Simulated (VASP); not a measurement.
## A VASP study of SrVO3 (SCAN): structure first, properties next

Wanted: the relaxed cell of SrVO3 and its properties. The steps: magnetic order: ferromagnetic, magnetic order: antiferromagnetic, q = (0, 0, 1/2), magnetic order: antiferromagnetic, q = (1/2, 1/2, 1/2), magnetic order: antiferromagnetic, q = (1/2, 1/2, 0), the orders side by side, full relaxation (SCAN), single point with fields (SCAN), bands along the symmetry lines (SCAN) and total and projected DOS (SCAN). Left out of this account: 1 further run (phonons: its modes failed a check). The start is a cell from a database of measured crystal structures.

Program: VASP 6.6.1. Level of theory: SCAN, spin-polarised from a ferromagnetic start (one magnetic atom a cell); plane waves and PAW (Sr_sv, V_sv, O), in the first sound run; inputs show where later runs differ. Results are calculated unless marked as measured.

**1. The starting structure**

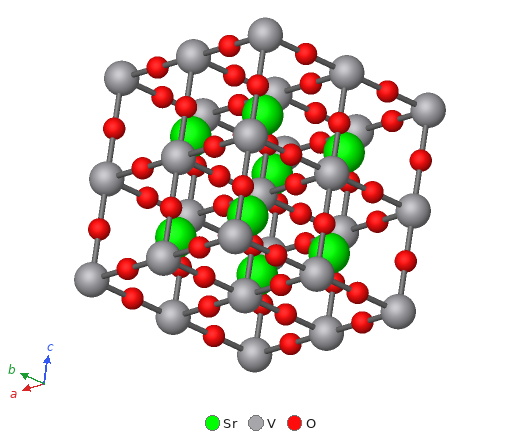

The starting structure, seen from a free direction (strontium green, vanadium grey, oxygen red). 2×2×2 cells are drawn. Some periodic images of atoms are drawn too.

As a file:

```xyz
5
Lattice="3.8409 0.0000 0.0000 0.0000 3.8409 0.0000 0.0000 0.0000 3.8409" Properties=species:S:1:pos:R:3 pbc="T T T"
Sr    1.9204    1.9204    1.9204
V     0.0000    0.0000    0.0000
O     1.9204    0.0000    0.0000
O     0.0000    1.9204    0.0000
O     0.0000    0.0000    1.9204
```

**2. Magnetic order: ferromagnetic**

The properties of a magnet depend on its order, so a few collinear patterns are compared first on the cell as listed, beginning with all moments parallel. SCAN adds the kinetic-energy density; it is numerically more delicate than r2SCAN.

Contents of INCAR:

```
SYSTEM = SrVO3
PREC = Accurate
ENCUT = 520
EDIFF = 1E-06
NELM = 100
ISMEAR = 0
SIGMA = 0.05
LREAL = .FALSE.
ALGO = Normal
METAGGA = SCAN
LASPH = .TRUE.
NBANDS = 31
ISPIN = 2
MAGMOM = 0 2 0 0 0
LMAXMIX = 4
LORBIT = 11
LWAVE = .FALSE.
LCHARG = .FALSE.
KPAR = 8
ISIF = 2
```

Contents of POSCAR:

```
SrVO3
1.0
    3.8409000000      0.0000000000      0.0000000000
    0.0000000000      3.8409000000      0.0000000000
    0.0000000000      0.0000000000      3.8409000000
Sr V O
1 1 3
Direct
    0.5000000000      0.5000000000      0.5000000000
    0.0000000000      0.0000000000      0.0000000000
    0.5000000000      0.0000000000      0.0000000000
    0.0000000000      0.5000000000      0.0000000000
    0.0000000000      0.0000000000      0.5000000000
```

Contents of KPOINTS:

```
Automatic mesh
0
Gamma
6 6 6
0 0 0
```

Potentials, in the order of the species: Sr_sv, V_sv and O (PBE family, release 64).

Run with:

```sh
$ mpirun -np 8 vasp_std
```

The log of the run:

```text
[banner, memory and clock lines left out]
running    8 mpi-ranks, on    1 nodes
 distrk:  each k-point on    1 cores,    8 groups
 distr:  one band on    1 cores,    1 groups

 POSCAR found type information on POSCAR SrV O
 POSCAR found :  3 types and       5 ions
|                                                                             |
|           W    W    AA    RRRRR   N    N  II  N    N   GGGG   !!!           |
|           W    W   A  A   R    R  NN   N  II  NN   N  G    G  !!!           |
|           W    W  A    A  R    R  N N  N  II  N N  N  G       !!!           |
|           W WW W  AAAAAA  RRRRR   N  N N  II  N  N N  G  GGG   !            |
|           WW  WW  A    A  R   R   N   NN  II  N   NN  G    G                |
|           W    W  A    A  R    R  N    N  II  N    N   GGGG   !!!           |
|                                                                             |
|     For optimal performance we recommend to set                             |
|       NCORE = 2 up to number-of-cores-per-socket                            |
|     NCORE specifies how many cores store one orbital (NPAR=cpu/NCORE).      |
|     This setting can greatly improve the performance of VASP for DFT.       |
|     The default, NCORE=1 might be grossly inefficient on modern             |
|     multi-core architectures or massively parallel machines. Do your        |
|     Unfortunately you need to use the default for GW and RPA                |
|     calculations (for HF NCORE is supported but not extensively tested      |
|     yet).                                                                   |
|                                                                             |

|                                                                             |
|               ----> ADVICE to this user running VASP <----                  |
|                                                                             |
|     You enforced a specific xc type in the INCAR file but a different       |
|     [... a line on the potential file left out ...]
|     I HOPE YOU KNOW WHAT YOU ARE DOING!                                     |
|                                                                             |

 LDA part: xc-table for (None), standard interpolation
 POSCAR, INCAR and KPOINTS ok, starting setup
 FFT: planning ... GRIDC
 FFT: planning ... GRID_SOFT
 FFT: planning ... GRID
 WAVECAR not read
 entering main loop
       N       E                     dE             d eps       ncg     rms          rms(c)
DAV:   1     0.341105279255E+03    0.34111E+03   -0.21576E+04  2480   0.139E+03
DAV:   2    -0.722587845139E+02   -0.41336E+03   -0.39854E+03  2994   0.409E+02
DAV:   3    -0.962799298286E+02   -0.24021E+02   -0.23758E+02  3495   0.100E+02
DAV:   4    -0.969777762954E+02   -0.69785E+00   -0.68742E+00  3472   0.118E+01
DAV:   5    -0.969864523221E+02   -0.86760E-02   -0.86752E-02  3011   0.118E+00    0.416E+01
DAV:   6    -0.738553429217E+02    0.23131E+02   -0.40882E+01  2811   0.622E+01    0.157E+01
DAV:   7    -0.741083186539E+02   -0.25298E+00   -0.10986E+01  2776   0.304E+01    0.149E+01
DAV:   8    -0.737466656880E+02    0.36165E+00   -0.14470E+00  2780   0.111E+01    0.334E+00
DAV:   9    -0.737462950401E+02    0.37065E-03   -0.15737E-01  2767   0.342E+00    0.115E+00
DAV:  10    -0.737519474825E+02   -0.56524E-02   -0.14000E-02  2821   0.842E-01    0.652E-01
DAV:  11    -0.737516514117E+02    0.29607E-03   -0.70441E-04  2837   0.211E-01    0.421E-01
DAV:  12    -0.737517502865E+02   -0.98875E-04   -0.13884E-03  2684   0.262E-01    0.202E-01
DAV:  13    -0.737518229066E+02   -0.72620E-04   -0.28911E-04  2928   0.148E-01    0.152E-01
DAV:  14    -0.737520542658E+02   -0.23136E-03   -0.22488E-04  2926   0.115E-01    0.675E-02
DAV:  15    -0.737520850763E+02   -0.30810E-04   -0.91505E-05  3149   0.834E-02    0.463E-02
DAV:  16    -0.737520862320E+02   -0.11558E-05   -0.13136E-05  2796   0.332E-02    0.170E-02
DAV:  17    -0.737520557864E+02    0.30446E-04   -0.43161E-06  2447   0.196E-02    0.333E-03
DAV:  18    -0.737520486257E+02    0.71607E-05   -0.38912E-07  1324   0.492E-03    0.257E-03
DAV:  19    -0.737520516991E+02   -0.30734E-05   -0.78179E-08  1345   0.221E-03    0.143E-03
DAV:  20    -0.737520522861E+02   -0.58696E-06   -0.21421E-08  1331   0.127E-03
   1 F= -.73752052E+02 E0= -.73750534E+02  d E =-.303729E-02  mag=     0.5000
```

Wall time 54 s (8 MPI ranks of Intel Xeon Platinum 8488C (Sapphire Rapids), shared host); peak memory 1.9 GiB; 6.8 min of CPU time.

The logs omit lines about the potential files and the build; timing stands in the text.

Parts of OUTCAR (step 2):

```text
ion  position               nearest neighbor table
   1  0.500  0.500  0.500-   3 2.72   4 2.72   5 2.72   3 2.72   4 2.72   3 2.72   5 2.72   3 2.72
                             4 2.72   5 2.72   4 2.72   5 2.72   2 3.33   2 3.33   2 3.33   2 3.33
   2  0.000  0.000  0.000-   3 1.92   4 1.92   5 1.92   5 1.92   4 1.92   3 1.92   1 3.33   1 3.33
                             1 3.33   1 3.33   1 3.33   1 3.33   1 3.33   1 3.33
   3  0.500  0.000  0.000-   2 1.92   2 1.92   1 2.72   1 2.72   1 2.72   1 2.72
   4  0.000  0.500  0.000-   2 1.92   2 1.92   1 2.72   1 2.72   1 2.72   1 2.72
   5  0.000  0.000  0.500-   2 1.92   2 1.92   1 2.72   1 2.72   1 2.72   1 2.72

  LATTYP: Found a simple cubic cell.
 ALAT       =     3.8409000000

 Subroutine GETGRP returns: Found 48 space group operations
 (whereof 48 operations were pure point group operations)

The static configuration has the point symmetry O_h .

 Found     20 irreducible k-points:

   k-points           NKPTS =     20   k-points in BZ     NKDIM =     20   number of bands    NBANDS=     31

   dimension x,y,z NGX =    30 NGY =   30 NGZ =   30
   dimension x,y,z NGXF=    60 NGYF=   60 NGZF=   60

   ENCUT  =  520.0 eV  38.22 Ry    6.18 a.u.   7.14  7.14  7.14*2*pi/ulx,y,z

   NELECT =      41.0000    total number of electrons

 k-points in reciprocal lattice and weights: Automatic mesh
   0.00000000  0.00000000  0.00000000       0.005
   0.16666667  0.00000000  0.00000000       0.028
   0.33333333  0.00000000  0.00000000       0.028
   0.50000000  0.00000000  0.00000000       0.014
   0.16666667  0.16666667  0.00000000       0.056
   0.33333333  0.16666667  0.00000000       0.111
   0.50000000  0.16666667  0.00000000       0.056
   0.33333333  0.33333333  0.00000000       0.056
   0.50000000  0.33333333  0.00000000       0.056
[...]
0.50000000  0.50000000  0.33333333       0.028
   0.50000000  0.50000000  0.50000000       0.005

 average (electrostatic) potential at core
       1 -38.8949       2 -81.1932       3 -73.4308       4 -73.4308       5 -73.4308

 E-fermi :   6.2875

 spin component 1
 k-point     1 :       0.0000    0.0000    0.0000
  band No.  band energies     occupation
    ...
     19       3.5418      1.00000
     20       3.5420      1.00000
     21       4.9082      1.00000
     22       4.9083      1.00000
     23       4.9096      1.00000
     24       7.4025      0.00000
     25       7.4067      0.00000
     26      10.0890      0.00000
     27      10.0890      0.00000
     28      11.5366      0.00000
    ...

 k-point     2 :       0.1667    0.0000    0.0000
  band No.  band energies     occupation
    ...
     19       3.3425      1.00000
     20       3.3426      1.00000
     21       4.9338      1.00000
     22       5.5635      1.00000
     23       5.5647      1.00000
     24       7.4088      0.00000
     25       8.2473      0.00000
     26      10.5700      0.00000
     27      10.5881      0.00000
     28      12.1888      0.00000
    ...

 k-point     3 :       0.3333    0.0000    0.0000
  band No.  band energies     occupation
    ...
     17       1.7453      1.00000
     18       2.0276      1.00000
     19       3.1541      1.00000
     20       3.1543      1.00000
     21       4.9859      1.00000
     22       6.4834      0.00000
     23       6.4847      0.00000
     24       7.4162      0.00000
     25       9.3857      0.00000
     26      11.5954      0.00000
    ...

 k-point     4 :       0.5000    0.0000    0.0000
  band No.  band energies     occupation
    ...
     17       1.3750      1.00000
     18       1.8411      1.00000
     19       3.0835      1.00000
     20       3.0837      1.00000
     21       5.0124      1.00000
     22       6.8736      0.00000
     23       6.8749      0.00000
     24       7.4191      0.00000
     25       9.8304      0.00000
     26      12.1194      0.00000
    ...

 k-point     5 :       0.1667    0.1667    0.0000
  band No.  band energies     occupation
    ...
     19       3.0143      1.00000
     20       3.0405      1.00000
     21       5.5143      1.00000
     22       5.6255      1.00000
     23       5.8361      1.00000
     24       7.8179      0.00000
     25       8.7155      0.00000
     26      10.9685      0.00000
     27      11.0529      0.00000
     28      12.5609      0.00000
    ...

 k-point     6 :       0.3333    0.1667    0.0000
  band No.  band energies     occupation
    ...
     17       1.9752      1.00000
     18       2.6126      1.00000
     19       2.7212      1.00000
     20       2.8846      1.00000
     21       5.5847      1.00000
     22       6.4791      0.00000
     23       6.5211      0.00000
     24       7.9404      0.00000
     25       9.7973      0.00000
     26      11.8393      0.00000
    ...

  Total       -0.4812750     -0.4812750     -0.4812750      0.0000000      0.0000000     -0.0000000
  in kB      -13.6083322    -13.6083322    -13.6083322      0.0000000      0.0000000     -0.0000000
  external PRESSURE =     -13.6083322 kB  Pullay stress =       0.0000000 kB

  energy-cutoff  :      520.00
  volume of cell :       56.66
      direct lattice vectors                 reciprocal lattice vectors
     3.840900000  0.000000000  0.000000000     0.260355646  0.000000000  0.000000000
     0.000000000  3.840900000  0.000000000     0.000000000  0.260355646  0.000000000
     0.000000000  0.000000000  3.840900000     0.000000000  0.000000000  0.260355646

 POSITION                                       TOTAL-FORCE (eV/Angst)
 -----------------------------------------------------------------------------------
      1.92045      1.92045      1.92045         0.000000      0.000000      0.000000
      0.00000      0.00000      0.00000         0.000000      0.000000      0.000000
      1.92045      0.00000      0.00000         0.000000      0.000000      0.000000
      0.00000      1.92045      0.00000         0.000000      0.000000      0.000000
      0.00000      0.00000      1.92045         0.000000      0.000000      0.000000
 -----------------------------------------------------------------------------------
    total drift:                                0.000000     -0.000000      0.000000

  FREE ENERGIE OF THE ION-ELECTRON SYSTEM (eV)
  ---------------------------------------------------
  free  energy   TOTEN  =       -73.7520522861 eV

  energy  without entropy=      -73.7490149942  energy(sigma->0) =      -73.75053364

 total charge
# of ion       s       p       d       tot
------------------------------------------
    1        1.998   5.842   0.201   8.042
    2        2.277   6.342   2.889  11.508
    3        1.573   3.516   0.000   5.089
    4        1.573   3.516   0.000   5.089
    5        1.573   3.516   0.000   5.089
--------------------------------------------------
tot          8.996  22.732   3.090  34.818

 magnetization (x)
# of ion       s       p       d       tot
------------------------------------------
    1       -0.000  -0.000   0.001   0.001
    2        0.006   0.007   0.505   0.518
    3       -0.000  -0.016   0.000  -0.016
    4       -0.000  -0.016   0.000  -0.016
    5       -0.000  -0.016   0.000  -0.016
--------------------------------------------------
tot          0.004  -0.040   0.506   0.471

[... 6 further parts left out ...]
```

The k-mesh is coarse for a metal. The PAW data sets were made with PBE, which is usual practice but a small mismatch for other functionals. Oxides and halides of V are often magnetic insulators, and a metal at this level, without U or exact exchange, may be an artefact.

Numbers from this step:

- SCF cycles: 20
- electrons: 41
- bands: 31
- irreducible k-points: 20
- symmetry operations: 48
- free energy (TOTEN): -73.7521 eV
- energy at zero smearing: -73.7505 eV
- Fermi energy: 6.287 eV
- pressure: -1.361 GPa
- moment of the cell, from the last line of the log: 0.5 μB
- metallic: yes

Spin moment in the PAW sphere by atom:

```tsv
atom	spin moment in the PAW sphere (μB)
Sr1	0.001
V2	0.518
O3	-0.016
O4	-0.016
O5	-0.016
```

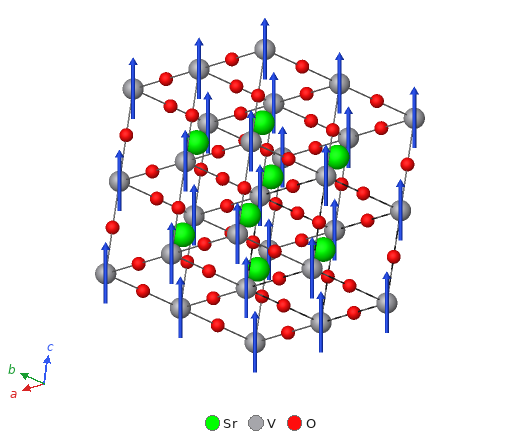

Spin moment in the PAW sphere as arrows, the longest 0.518 μB. Up and down stand for the sign. Arrows give size and sign along the axis of quantisation, drawn up and down the page. 2×2×2 cells are drawn. Some periodic images of atoms are drawn too.

The run ends ferromagnetic with a largest moment of 0.52 μB, and the mesh shows no gap.

[end of part 1 of 6]

[Lines on the potential files, build, host, timing and source positions are cut from VASP's logs without a mark.]

[Logs are printed without paths, hosts, clocks, repeated set-up lines and the standing remarks that a program may print on its own settings, such as how far it seeks lower states.]

[Hosts, paths, dates, database ids (printed as entryN), source tags and the programs' standing remarks are cut or masked in the printed files.]

[A measured line is paired with the nearest computed mode of its activity, which favours agreement.]

[In band tables of VASP the shares of atoms and orbitals are scaled to a sum of 1 inside the atoms' spheres.]
